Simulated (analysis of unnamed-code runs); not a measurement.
# V_Cl in RbCl: formation energy and charge states

A Cl vacancy (V_Cl) in RbCl (Fm3̄m), in a supercell of 72 atoms, by PBEsol in SIESTA. Zero on the horizontal axis is the valence edge.

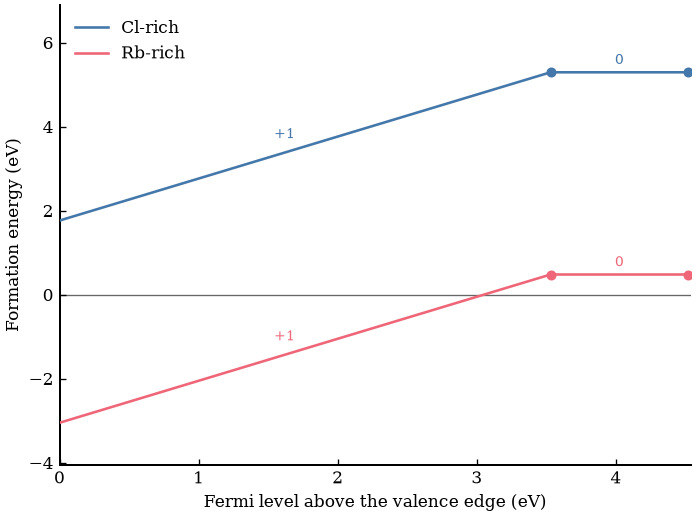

As the Fermi level rises through the gap, the lowest state goes +1 → 0 → −1. The transition levels are ε(+1/0) = 3.53 eV and ε(0/−1) = 4.52 eV, counted from the valence edge. ε(0/−1) lies so close to a band edge that a cell of 72 atoms can't tell it from a shallow level. Going from Cl-rich to Rb-rich conditions lowers all formation energies by 4.81 eV and leaves the transition levels where they are. Under Rb-rich conditions the energy falls below zero for some positions of the Fermi level, where the crystal would take up the defect by itself. Compounds other than the host aren't considered in these limits. Charge states from +1 to −1 were run. The corrections for finite cell size reach 0.30 eV. PBEsol gives a gap of 4.54 eV, probably less than the measured one, and it can misplace deep levels by an eV or more.

Values given without a source come from calculations.

Wall times in the study that this comes from, which may hold more runs than are used here, all on 1 thread of Arm Neoverse V1, shared host:

| program | run | level | formula | atoms | charge | k-mesh | cutoff | basis | runs | wall time |
| --- | --- | --- | --- | --- | --- | --- | --- | --- | --- | --- |
| Quantum ESPRESSO's pw.x | SCF | PBEsol | RbCl | 2 | 0 | 8×8×8 | 789.1 eV | – | 1 | 54 s |
| Quantum ESPRESSO's pw.x and pp.x | SCF and post-processing | PBEsol | Rb36Cl35 | 71 | +1 | – | 789.1 eV | – | 1 | 57 min |
| Quantum ESPRESSO's pw.x and pp.x | SCF and post-processing | PBEsol | RbCl | 72 | 0 | – | 789.1 eV | – | 1 | 62 min |
